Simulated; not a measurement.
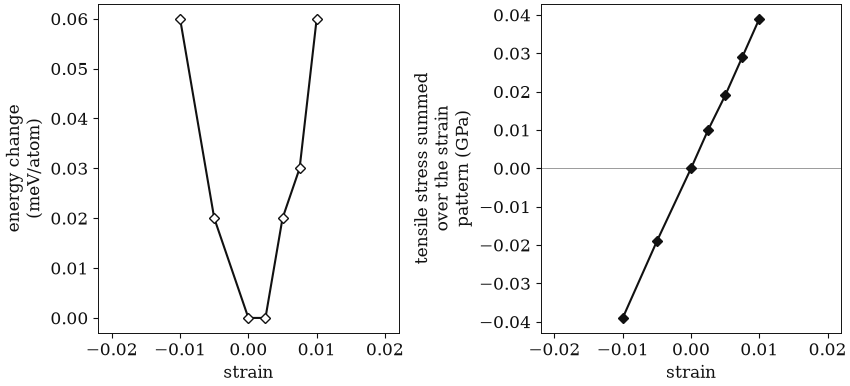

The picture above shows the energy change and tensile stress summed over the strain pattern against strain for KI, space group Fm-3m (No. 225).

Structure:
```yaml
crystal:
  lattice:
    - [0.00000, 3.52455, 3.52455]
    - [3.52455, 0.00000, 3.52455]
    - [3.52455, 3.52455, 0.00000]
  atoms:
    - { symbol: K, position: [0.00000, 0.00000, 0.00000] }
    - { symbol: I, position: [0.50000, 0.50000, 0.50000] }
```

Calculation: homogeneous strain of a crystal along one Voigt pattern with engineering shear, fractional coordinates fixed, by plane-wave density functional theory with PAW datasets, free energies less that of the undisturbed cell; scalar-relativistic. Level: r2SCAN, no spin polarisation.

```
       setting                                                          value
   wave cutoff                                                         500 eV
        k mesh                                                          6×6×6
   occupations                                                       Gaussian
smearing width                                                        0.05 eV
       k shift                                         (0, 0, 0) (mesh steps)
         start                                                       as given
strain pattern  (0, 0, 0, 0, 1, 0) (xx yy zz yz xz xy with engineering shear)
```

The points at strain −0.015, −0.005, 0.01 and 0.02 follow from computed ones by symmetry.

The points at strain −0.0200, −0.0150, 0.0125, 0.0150, 0.0175 and 0.0200 are left out of the plot. What values does the calculation give there?

```csv
strain,energy change (meV/atom),tensile stress summed over the strain pattern (GPa)
-0.0200,0.22,-0.078
-0.0150,0.13,-0.058
0.0125,0.09,0.049
0.0150,0.13,0.058
0.0175,0.17,0.068
0.0200,0.22,0.078
```

Note: reference crystal is not relaxed.

Timing: 9 of the runs behind this (r2SCAN single point; inputs of 2 atoms) took 5.5 to 9.2 s of wall time each (median 8.9 s), on one thread of Arm Neoverse V1 or Arm Neoverse V2. Launch command: `dft run input.yaml --threads 1 --pin off --max-ram 2560MiB --backend cpu --events-out ev --progress --plain --runs-dir out`. The hosts were shared, and the program was a development build.
